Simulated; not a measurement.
# Screening in Si2N2O (Sinoite), part 2 of 2

Wanted: ε∞ of Si2N2O (Sinoite) from perturbation theory, a sum over states and the RPA step of G0W0, with cost.

Linear response on LDA, plane waves, PAW. Known limits of the many-body steps: not at the basis limit.

So far. Step 2 (Response to a homogeneous field): One over ε∞ averages 0.30, somewhat over the quarter of exact exchange in PBE0. Step 3 (Independent-particle spectrum): The sum gives ε∞ = 3.36, 3.61 and 3.72 without local fields.

**3. Independent-particle spectrum (continued)**

Level of this step: independent-particle optics on LDA, plane waves, PAW; PAW set soft_1.

Independent particles, no local fields, Gaussian width 0.2 eV. Table of ε₁ by photon energy:

```
photon energy (eV)      xx       yy      zz
                 0    3.33     3.58    3.69
                 2    3.42     3.69    3.81
                 4    3.75     4.11    4.28
                 6    4.98     5.78    6.04
                 8    5.05     4.82    3.99
                10    2.68     2.73    1.26
                12    2.72   -0.443  -0.123
                14   0.597   -0.454  -0.155
                16  -0.889   -0.343  -0.474
                18  -0.469   -0.403  -0.474
                20  -0.370   0.0743  -0.135
                22  -0.133  -0.0361  0.0625
                24   0.118    0.134   0.108
```

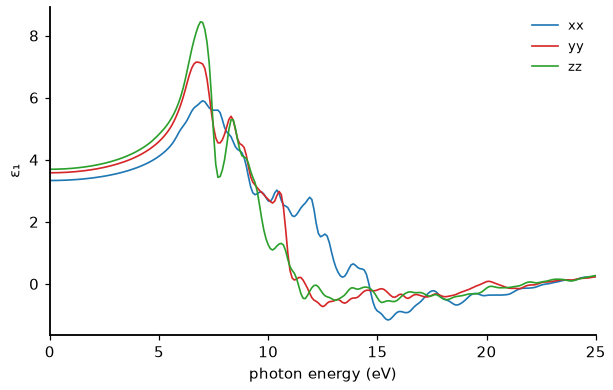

ε₁, plotted against photon energy.

**4. RPA screening from the G0W0 run**

Now the one-shot GW correction: screening in the RPA, then the self-energy of the levels asked for. This step takes PAW set soft_1 files.

This step: G0W0 on LDA, plane waves, PAW; PAW set soft_1.

input.yaml

```yaml
crystal:
  lattice:
    - [4.4345, -2.7465, 0.0]
    - [4.4345, 2.7465, 0.0]
    - [0.0, 0.0, 4.849]
  atoms:
    - { symbol: Si, position: [0.0268637667, 0.3273850703, 0.2756089553] }
    - { symbol: Si, position: [0.9731362333, 0.6726149297, 0.7756089553] }
    - { symbol: Si, position: [0.6726149297, 0.9731362333, 0.2756089553] }
    - { symbol: Si, position: [0.3273850703, 0.0268637667, 0.7756089553] }
    - { symbol: "N", position: [0.0959594669, 0.3430010005, 0.6197741386] }
    - { symbol: "N", position: [0.9040405331, 0.6569989995, 0.1197741386] }
    - { symbol: "N", position: [0.6569989995, 0.9040405331, 0.6197741386] }
    - { symbol: "N", position: [0.3430010005, 0.0959594669, 0.1197741386] }
    - { symbol: O, position: [0.7922063002, 0.2077936998, 0.2252338121] }
    - { symbol: O, position: [0.2077936998, 0.7922063002, 0.7252338121] }
kpoints:
  mp_grid: { grid: [4, 4, 4] }
hamiltonian:
  xc: lda
  pseudopotentials: { kind: paw, paw: { folder: soft_1 }, xc_functional: pbe }
scf:
  occupations: { method: fixed }
gw:
  n_empty_bands: 647
  ecut_chi: 180.0
  qp_bands: [v3, c3]
  qp_kpoints: band_edges
  screening: { model: contour_deformation }
```

The run is started by

```bash
$ dft run input.yaml --threads 3 --pin off --max-ram 92160MiB --backend cuda --events-out ev --progress --plain --runs-dir out --devices 1 --max-vram 13GiB
```

Numbers of over 12 decimals in the logs are rounded to 6 here.

Output:

```text
GPUs: using 1 of 1 available (devices: 1).
[...]
GPU FFT provider: cuFFT
GPU libraries: cuBLAS 13.8.2, cuFFT 12.4.0, cuSOLVER 12.3.4
Crystal: 10 atoms, lattice volume = 118.115 Å³
Basis set: ecut = 420 eV, 2291 PW (Γ)
Bands: 34, of which v1, the nominal top of the filled ones, is band 24 counted from 1 (23 counted from 0)
Symmetry: 4 space group operations
[...]
k-points: 21 of 64 (time reversal used)
[...]
1    23      4.5920   -21.9408     3.1033   -17.6515  0.7915     3.3934     3.4060  root
[...]
20    24      4.5599   -21.3700     2.9894   -17.1972  0.7914     3.3640     3.3765  root
    20    25     11.2031    -8.2157    -4.4651   -14.0125  0.8325    12.5468    12.5347  root
    20    26     11.2031    -8.2157    -4.4651   -14.0125  0.8325    12.5468    12.5347  root
    20    27     12.1146    -7.5030    -4.6475   -13.5129  0.8309    13.4910    13.4770  root
[key lines of the parts left out:]
SCF converged after 9 iterations
Free energy (F): -5053.278206 eV
Fermi energy:    5.211648 eV
```

The job ended after 1.9 min (1 × NVIDIA H100 80GB HBM3 (shared by 6 runs) with 3 threads of AMD EPYC 7R13 (Zen 3), shared host; peak memory 3.1 GiB; 3.5 min of CPU time).

Numbers from this step:

```
bands summed                                 : 671
RPA ε∞ on this mesh (eigenvalues)            : 3.034, 3.277, 3.412
plane waves in the screening matrix          : 645
G0W0 gap on the mesh                         : 7.050 eV
k of the valence top                         : 0, 0, 0
k of the conduction bottom                   : 0, 0, 0
starting gap on the mesh                     : 4.942 eV
least direct G0W0 gap on the computed points : 7.050 eV
```

The gap on the mesh goes from 4.94 eV to 7.05 eV, a correction of +2.11 eV. Between the two edge states, bare exchange in place of the xc potential would open the gap by 9.06 eV, and correlation takes back 6.95 eV.

Mean over the mesh in bins of 0.25 1/Å. The static inverse dielectric function, diagonal by length of q+G:

```
length of q+G (Å⁻¹)  static inverse dielectric function, diagonal
               0.34                                         0.333
               0.99                                         0.450
               1.76                                         0.615
               2.50                                         0.742
               3.25                                         0.834
               3.75                                         0.874
               4.50                                         0.918
               5.25                                         0.949
               6.00                                         0.970
               6.75                                         0.984
```

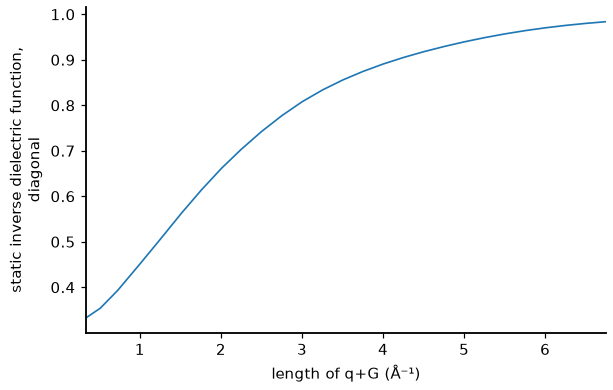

Static inverse dielectric function, diagonal against length of q+G.

**5. The values together**

Times are wall times on 1 × NVIDIA H100 80GB HBM3 (shared by 6 runs) with 3 threads of AMD EPYC 7R13 (Zen 3), shared host, good to a factor of about two.

```
                                          method                           mesh  ε∞, low  middle  high  mean     time
perturbation theory (local fields and xc kernel)  4×4×4 (response on 64 points)     3.16    3.41  3.55  3.37     31 s
               sum over states (no local fields)                          6×6×6     3.36    3.61  3.72  3.56     49 s
           RPA with local fields, on the GW mesh                          4×4×4     3.03    3.28  3.41  3.24  1.9 min
```

**6. Summary of results**

```yaml
perturbation_theory_local_fields_and_xc_kernel: 3.16, 3.41, 3.55
sum_over_states_no_local_fields: 3.36, 3.61, 3.72
rpa_with_local_fields_on_the_gw_mesh: 3.03, 3.28, 3.41
```

Mean Born effective charge: Si1 3.34, N5 -2.34, O9 -1.99 e. Distinct peaks of the ε₂ (xx) stand at 9.1, 12.2 and 14.6 eV; the one at 12.2 eV is strongest. The loss function (xx) has its highest peak at 24.1 eV. The sum without local fields gives 3.56 in the mean against 3.37 by perturbation theory; local fields lower ε∞ and the xc kernel gives part of it back, though the sum also carries the error of its own mesh. The RPA values on the 4×4×4 mesh average 0.96 times those of perturbation theory (means 3.24 and 3.37). Without the xc kernel RPA should lie a little lower, as the mean does. LDA usually puts the gap too low, which tends to raise ε∞. Ions are clamped, so the lattice part of the static constant is not in these numbers.

[Paths, hosts, dates, memory and timing lines, banners, echoed tables and standing remarks are left out of the program output.]

[Logs are printed without paths, hosts, clocks, repeated set-up lines and the standing remarks that a program may print on its own settings, such as how far it seeks lower states.]

[Runs of the session that timed out or met a known fault of the program may be left out.]

[Cells called generated may have been cut or substituted from an entry of the Crystallography Open Database or the Materials Project.]

[Hosts, paths, dates, database ids (printed as entryN), source tags and the programs' standing remarks are cut or masked in the printed files.]
